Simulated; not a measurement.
**Geometry relaxation, with input and output: BiTeBr (part 1 of 2)**

The run: geometry relaxation of BiTeBr (P3m1, 3 atoms in the cell). Method and program: DFT PBEsol, scalar-relativistic, plane waves, PAW, no spin polarisation.

The structure derives from a Materials Project entry. It belongs to a series of runs on one base structure; here: volume × 0.88, shape and atoms relaxed. Figures and captions count atoms from 1; the log counts them from 0 in places.

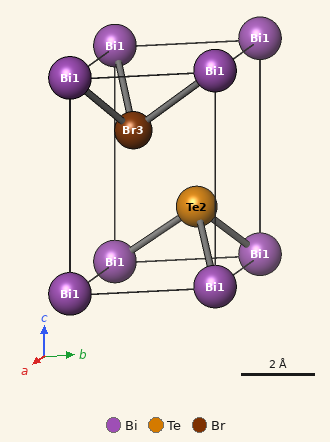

The input geometry (ball-and-stick view of the cell of the calculation, seen slightly off an axis; atoms are numbered from 1 in the order of the input). Near neighbours in the crystal (not all of them lie inside the picture): Bi has 3 Br at 3.03 Å and 3 Te at 2.95 Å; Te has 3 Bi at 2.95 Å; Br has 3 Bi at 3.03 Å.

### Results in brief

| quantity | value |
| --- | --- |
| outcome | converged |
| space group (tolerance 0.01 Å) | P3m1 (156) |
| electrons treated | 38 |
| free energy | −21881.2751 eV |
| Fermi energy | 8.992 eV |
| gap on the k-point mesh | 0.87 eV |
| pressure | 4.02 GPa |
| final volume | 90.74 Å³ |
| largest force (length of the vector) at the end | 0.002 eV/Å |
| final cell | a = 4.131 Å, b = 4.131 Å, c = 6.139 Å, α = 90.00°, β = 90.00°, γ = 120.00° |
| hardware | 1 thread of Intel Xeon (Emerald Rapids), 32 GiB of memory available, shared host |
| wall time | 16 s |
| peak memory | 0.43 GiB |

### Notes

Spin–orbit coupling is left out, which matters for Bi.

### Input
```yaml
crystal:
  lattice:
    - [4.1246416965, 0.0, 0.0]
    - [-2.0623208483, 3.5720444907, 0.0]
    - [0.0, 0.0, 6.158908122]
  atoms:
    - { symbol: Bi, position: [0.0, 0.0, 0.0071760692] }
    - { symbol: Te, position: [0.3333333333, 0.6666666667, 0.2890413339] }
    - { symbol: Br, position: [0.6666666667, 0.3333333333, 0.7037825971] }
basis:
  ecutwfc: 420
kpoints:
  mp_grid: { grid: [6, 6, 4] }
hamiltonian:
  xc: pbesol
scf:
  occupations: { method: gaussian, width: 0.02 }
output:
  forces: true
  stress: true
  eigenvalues: true
relax:
  adjacent_minimum: "off"
  f_tol: 0.01
  max_steps: 30
  cell: { stress_tol: 0.1, fix: [volume] }
```

Command:
```bash
dft run input.yaml --threads 1 --pin off --max-ram 2560MiB --backend cpu --events-out ev --progress --plain --runs-dir out
```

### The program's output
```
Engine: dft, x86_64-unknown-linux-gnu
Pseudopotentials: kind: paw
Pseudopotential: Bi, paw, valence charge 15, recommended cutoff 420 eV (normal), Bi.paw
Pseudopotential: Te, paw, valence charge 16, recommended cutoff 420 eV (normal), Te.paw
Pseudopotential: Br, paw, valence charge 7, recommended cutoff 420 eV (normal), Br.paw
Functional definition: PBEsol
  exchange = pbesol_x
  correlation = pbesol_c
Crystal: 3 atoms, lattice volume = 90.742 Å³
Basis set: ecut = 420 eV, 1761 PW (Γ), exchange–correlation on 60×60×90 points (8 copies of the dense FFT grid, shifted against one another)
Bands: 23, of which v1, the nominal top of the filled ones, is band 19 counted from 1 (18 counted from 0)
Symmetry: 6 space group operations
Space group: P3m1 (ITA 156), of the structure as read, at distance tolerance 4.5e-5 Å
k-points: 24 of 144 (time reversal used)
Non-local potential: Bi, projectors of the file, l = 0: 2, l = 1: 2, l = 2: 2, l = 3: 2
Non-local potential: Te, projectors of the file, l = 0: 2, l = 1: 2, l = 2: 2, l = 3: 2
Non-local potential: Br, projectors of the file, l = 0: 2, l = 1: 2, l = 2: 2
PAW form: soft (Blöchl's): semilocal exchange-correlation on the pseudo side does not see the compensation charge
PAW frozen core: Bi, regenerated for the run's functional, and the local potential with it (the file was generated under x = pbe(κ = 0.804, μ = 0.2195149727645171), c = pbe(β = 0.06672455060314922))
PAW frozen core: Te, regenerated for the run's functional, and the local potential with it (the file was generated under x = pbe(κ = 0.804, μ = 0.2195149727645171), c = pbe(β = 0.06672455060314922))
PAW frozen core: Br, regenerated for the run's functional, and the local potential with it (the file was generated under x = pbe(κ = 0.804, μ = 0.2195149727645171), c = pbe(β = 0.06672455060314922))
PAW one-centre angular grid: Bi, 590 points (default); XC on 64 Gauss nodes
PAW one-centre angular grid: Te, 590 points (default); XC on 64 Gauss nodes
PAW one-centre angular grid: Br, 110 points (default); XC on 64 Gauss nodes
Initial density: superposition of atomic densities (neutral atoms: chi_scale 0, normalization atom), corrected by the library's trained network
Initial wavefunctions: pseudopotential atomic-orbital guess
Functional: x = pbesol(κ = 0.804, μ = 0.12345679012345678), c = pbesol(β = 0.046)
SCF iter   1: F=—  HF=-21881.271098 eV  |F-HF|=—  |Δ(HF+E_count)|=         —  Δρ=2.08e-3  dr2=5.81e-3  ethr=1.77e-3  ⟨swp⟩=7.6  Hψ=2913  notcnv=0
preconditioner: auto → Resta (q_TF=auto, 2.360 Å⁻¹)  ε∞=4.2  [insulator: Δε(μ)=0.881 eV  Ē_g=9.191 eV  σ=0.020 eV  W_gap=1.00  n_scr=22 (ndim 8)  ℏωp=16.5 eV  f_vac=0.019  D(μ)=0.00/eV (n_scr^D=0)  ε∞_Penn≈4.2]
SCF iter   2: F=—  HF=-21881.268462 eV  |F-HF|=—  |Δ(HF+E_count)|=   2.64e-3  Δρ=1.15e-3  dr2=1.22e-3  ethr=1.53e-5  ⟨swp⟩=2.1  Hψ=1173  notcnv=0
SCF iter   3: F=—  HF=-21881.268390 eV  |F-HF|=—  |Δ(HF+E_count)|=   7.11e-5  Δρ=3.13e-4  dr2=9.24e-5  ethr=3.21e-6  ⟨swp⟩=2.0  Hψ=905  notcnv=0
SCF iter   4: F=—  HF=-21881.268395 eV  |F-HF|=—  |Δ(HF+E_count)|=   4.62e-6  Δρ=1.25e-4  dr2=1.83e-5  ethr=2.43e-7  ⟨swp⟩=2.7  Hψ=942  notcnv=0
SCF iter   5: F=—  HF=-21881.268402 eV  |F-HF|=—  |Δ(HF+E_count)|=   7.40e-6  Δρ=2.49e-5  dr2=6.58e-7  ethr=4.82e-8  ⟨swp⟩=3.0  Hψ=996  notcnv=0
SCF iter   6: F=—  HF=-21881.268403 eV  |F-HF|=—  |Δ(HF+E_count)|=   4.37e-7  Δρ=1.03e-5  dr2=1.72e-7  ethr=2.63e-10  ⟨swp⟩=7.1  Hψ=2855  notcnv=0
SCF iter   7: F=-21881.268403 eV  HF=-21881.268403 eV  |F-HF|=6.68e-9  |Δ(HF+E_count)|=   1.84e-8  Δρ=2.70e-6  dr2=1.10e-8  ethr=2.63e-10  ⟨swp⟩=5.0  Hψ=2080  notcnv=0
SCF 1 converged in 7 iterations: F = -21881.268403 eV  dr2 = 1.10e-8
  greatest PAW one-centre occupation: 0.998 electrons in one spin orbital (limit 2), on the Te atom at site 1 (counted from 0), in its partial waves of l = 2
relax step   1: F+E_penalty+E_count = -21881.26840290 eV  Δ(F+E_penalty+E_count) = +0.000e0 eV  max|allowed force component| = 2.881e-1 eV/Å  Δτ_max = 0.0000 Å  P = +4.701 GPa  Ω = 90.742 Å³  fix = [volume]  reactions: volume +4.701 GPa  (7 SCF iters, dr2 threshold 1.00e-7 eV, accepted)
Initial density: handed on by an earlier stage of this run
Initial wavefunctions: those handed on with the density
iter 1 solved again at ethr=9.82e-6 eV; its pass at ethr=3.10e-3 eV (dr2=3.73e-3 eV) is discarded
SCF iter   1: F=—  HF=-21881.266072 eV  |F-HF|=—  |Δ(HF+E_count)|=         —  Δρ=1.62e-3  dr2=3.63e-3  ethr=9.82e-6  ⟨swp⟩=3.0  Hψ=3375  notcnv=0
preconditioner: auto → Resta (q_TF=auto, 2.360 Å⁻¹)  ε∞=4.3  [insulator: Δε(μ)=0.901 eV  Ē_g=9.109 eV  σ=0.020 eV  W_gap=1.00  n_scr=22 (ndim 8)  ℏωp=16.5 eV  f_vac=0.013  D(μ)=0.00/eV (n_scr^D=0)  ε∞_Penn≈4.3]
SCF iter   2: F=—  HF=-21881.265316 eV  |F-HF|=—  |Δ(HF+E_count)|=   7.56e-4  Δρ=9.06e-4  dr2=1.01e-3  ethr=9.56e-6  ⟨swp⟩=1.1  Hψ=561  notcnv=0
SCF iter   3: F=—  HF=-21881.265038 eV  |F-HF|=—  |Δ(HF+E_count)|=   2.78e-4  Δρ=1.53e-4  dr2=5.43e-5  ethr=2.66e-6  ⟨swp⟩=2.0  Hψ=723  notcnv=0
SCF iter   4: F=—  HF=-21881.265037 eV  |F-HF|=—  |Δ(HF+E_count)|=   1.63e-6  Δρ=5.91e-5  dr2=3.67e-6  ethr=1.43e-7  ⟨swp⟩=2.0  Hψ=777  notcnv=0
SCF iter   5: F=—  HF=-21881.265037 eV  |F-HF|=—  |Δ(HF+E_count)|=   8.30e-7  Δρ=1.73e-5  dr2=7.15e-7  ethr=9.65e-9  ⟨swp⟩=2.1  Hψ=980  notcnv=0
SCF iter   6: F=-21881.265037 eV  HF=-21881.265037 eV  |F-HF|=9.91e-9  |Δ(HF+E_count)|=   2.86e-8  Δρ=5.13e-6  dr2=3.18e-8  ethr=7.89e-10  ⟨swp⟩=6.8  Hψ=2646  notcnv=0
SCF 2 converged in 6 iterations: F = -21881.265037 eV  dr2 = 3.18e-8
relax step   2: F+E_penalty+E_count = -21881.26503733 eV  Δ(F+E_penalty+E_count) = +3.366e-3 eV  max|allowed force component| = 4.081e-1 eV/Å  Δτ_max = 0.0546 Å  P = +3.471 GPa  Ω = 90.742 Å³  energy of the carried Pulay correction = -7.786e-18 eV  fix = [volume]  (6 SCF iters, dr2 threshold 3.00e-7 eV, rejected (line search))
iter 1 solved again at ethr=8.41e-6 eV; its pass at ethr=3.10e-3 eV (dr2=3.20e-3 eV) is discarded
SCF iter   1: F=—  HF=-21881.275742 eV  |F-HF|=—  |Δ(HF+E_count)|=         —  Δρ=1.10e-3  dr2=3.13e-3  ethr=8.41e-6  ⟨swp⟩=2.1  Hψ=3303  notcnv=0
preconditioner: auto → Resta (q_TF=auto, 2.360 Å⁻¹)  ε∞=4.3  [insulator: Δε(μ)=0.889 eV  Ē_g=9.168 eV  σ=0.020 eV  W_gap=1.00  n_scr=22 (ndim 8)  ℏωp=16.5 eV  f_vac=0.016  D(μ)=0.00/eV (n_scr^D=0)  ε∞_Penn≈4.3]
SCF iter   2: F=—  HF=-21881.275065 eV  |F-HF|=—  |Δ(HF+E_count)|=   6.77e-4  Δρ=5.99e-4  dr2=6.29e-4  ethr=8.25e-6  ⟨swp⟩=1.6  Hψ=569  notcnv=0
SCF iter   3: F=—  HF=-21881.274881 eV  |F-HF|=—  |Δ(HF+E_count)|=   1.84e-4  Δρ=1.78e-4  dr2=8.01e-5  ethr=1.65e-6  ⟨swp⟩=2.0  Hψ=656  notcnv=0
SCF iter   4: F=—  HF=-21881.274865 eV  |F-HF|=—  |Δ(HF+E_count)|=   1.61e-5  Δρ=5.89e-5  dr2=4.77e-6  ethr=2.11e-7  ⟨swp⟩=2.2  Hψ=777  notcnv=0
SCF iter   5: F=—  HF=-21881.274865 eV  |F-HF|=—  |Δ(HF+E_count)|=   1.40e-7  Δρ=1.86e-5  dr2=3.93e-7  ethr=1.25e-8  ⟨swp⟩=2.0  Hψ=860  notcnv=0
SCF iter   6: F=—  HF=-21881.274869 eV  |F-HF|=—  |Δ(HF+E_count)|=   4.89e-6  Δρ=4.78e-6  dr2=2.32e-8  ethr=1.03e-9  ⟨swp⟩=2.0  Hψ=780  notcnv=0
SCF iter   7: F=—  HF=-21881.274869 eV  |F-HF|=—  |Δ(HF+E_count)|=   1.21e-8  Δρ=1.30e-6  dr2=2.08e-9  ethr=6.11e-11  ⟨swp⟩=2.2  Hψ=972  notcnv=0
SCF iter   8: F=-21881.274869 eV  HF=-21881.274869 eV  |F-HF|=1.09e-11  |Δ(HF+E_count)|=   2.27e-9  Δρ=3.11e-7  dr2=1.02e-10  ethr=1.00e-12  ⟨swp⟩=4.2  Hψ=2613  notcnv=0
SCF 3 converged in 8 iterations: F = -21881.274869 eV  dr2 = 1.02e-10
relax step   3: F+E_penalty+E_count = -21881.27486944 eV  Δ(F+E_penalty+E_count) = -6.467e-3 eV  max|allowed force component| = 2.489e-2 eV/Å  Δτ_max = 0.0268 Å  P = +4.094 GPa  Ω = 90.742 Å³  energy of the carried Pulay correction = +1.609e-16 eV  fix = [volume]  reactions: volume +4.094 GPa  (8 SCF iters, accepted)
iter 1 solved again at ethr=1.41e-7 eV; its pass at ethr=3.10e-3 eV (dr2=5.34e-5 eV) is discarded
SCF iter   1: F=—  HF=-21881.275079 eV  |F-HF|=—  |Δ(HF+E_count)|=         —  Δρ=1.43e-4  dr2=4.93e-5  ethr=1.41e-7  ⟨swp⟩=3.0  Hψ=3429  notcnv=0
preconditioner: auto → Resta (q_TF=auto, 2.360 Å⁻¹)  ε∞=4.3  [insulator: Δε(μ)=0.872 eV  Ē_g=9.153 eV  σ=0.020 eV  W_gap=1.00  n_scr=22 (ndim 8)  ℏωp=16.5 eV  f_vac=0.015  D(μ)=0.00/eV (n_scr^D=0)  ε∞_Penn≈4.3]
SCF iter   2: F=—  HF=-21881.275070 eV  |F-HF|=—  |Δ(HF+E_count)|=   9.08e-6  Δρ=6.69e-5  dr2=4.25e-6  ethr=1.30e-7  ⟨swp⟩=2.0  Hψ=609  notcnv=0
SCF iter   3: F=—  HF=-21881.275062 eV  |F-HF|=—  |Δ(HF+E_count)|=   7.95e-6  Δρ=2.67e-5  dr2=6.45e-7  ethr=1.12e-8  ⟨swp⟩=2.1  Hψ=725  notcnv=0
SCF iter   4: F=-21881.275062 eV  HF=-21881.275062 eV  |F-HF|=1.44e-9  |Δ(HF+E_count)|=   4.05e-8  Δρ=4.39e-6  dr2=2.68e-8  ethr=1.02e-10  ⟨swp⟩=4.9  Hψ=2746  notcnv=0
SCF 4 converged in 4 iterations: F = -21881.275062 eV  dr2 = 2.68e-8
relax step   4: F+E_penalty+E_count = -21881.27506220 eV  Δ(F+E_penalty+E_count) = -1.928e-4 eV  max|allowed force component| = 1.318e-3 eV/Å  Δτ_max = 0.0053 Å  P = +4.021 GPa  Ω = 90.742 Å³  energy of the carried Pulay correction = +5.191e-18 eV  fix = [volume]  reactions: volume +4.021 GPa  (4 SCF iters, dr2 threshold 3.87e-8 eV, accepted)
iter 1 solved again at ethr=1.51e-8 eV; its pass at ethr=3.10e-3 eV (dr2=5.75e-6 eV) is discarded
SCF iter   1: F=—  HF=-21881.275086 eV  |F-HF|=—  |Δ(HF+E_count)|=         —  Δρ=4.54e-5  dr2=3.48e-6  ethr=1.51e-8  ⟨swp⟩=3.0  Hψ=3475  notcnv=0
preconditioner: auto → Resta (q_TF=auto, 2.360 Å⁻¹)  ε∞=4.3  [insulator: Δε(μ)=0.869 eV  Ē_g=9.152 eV  σ=0.020 eV  W_gap=1.00  n_scr=22 (ndim 8)  ℏωp=16.5 eV  f_vac=0.015  D(μ)=0.00/eV (n_scr^D=0)  ε∞_Penn≈4.3]
SCF iter   2: F=—  HF=-21881.275085 eV  |F-HF|=—  |Δ(HF+E_count)|=   8.38e-7  Δρ=2.58e-5  dr2=8.62e-7  ethr=9.15e-9  ⟨swp⟩=1.1  Hψ=556  notcnv=0
SCF iter   3: F=—  HF=-21881.275085 eV  |F-HF|=—  |Δ(HF+E_count)|=   7.05e-8  Δρ=5.45e-6  dr2=5.56e-8  ethr=2.27e-9  ⟨swp⟩=2.0  Hψ=720  notcnv=0
SCF iter   4: F=—  HF=-21881.275085 eV  |F-HF|=—  |Δ(HF+E_count)|=   3.18e-9  Δρ=1.91e-6  dr2=4.70e-9  ethr=1.46e-10  ⟨swp⟩=2.0  Hψ=741  notcnv=0
SCF iter   5: F=—  HF=-21881.275085 eV  |F-HF|=—  |Δ(HF+E_count)|=   1.16e-9  Δρ=5.65e-7  dr2=7.45e-10  ethr=1.24e-11  ⟨swp⟩=2.2  Hψ=832  notcnv=0
SCF iter   6: F=-21881.275085 eV  HF=-21881.275085 eV  |F-HF|=1.09e-11  |Δ(HF+E_count)|=  9.82e-11  Δρ=1.42e-7  dr2=2.46e-11  ethr=1.00e-12  ⟨swp⟩=5.5  Hψ=2296  notcnv=0
SCF 5 converged in 6 iterations: F = -21881.275085 eV  dr2 = 2.46e-11
```
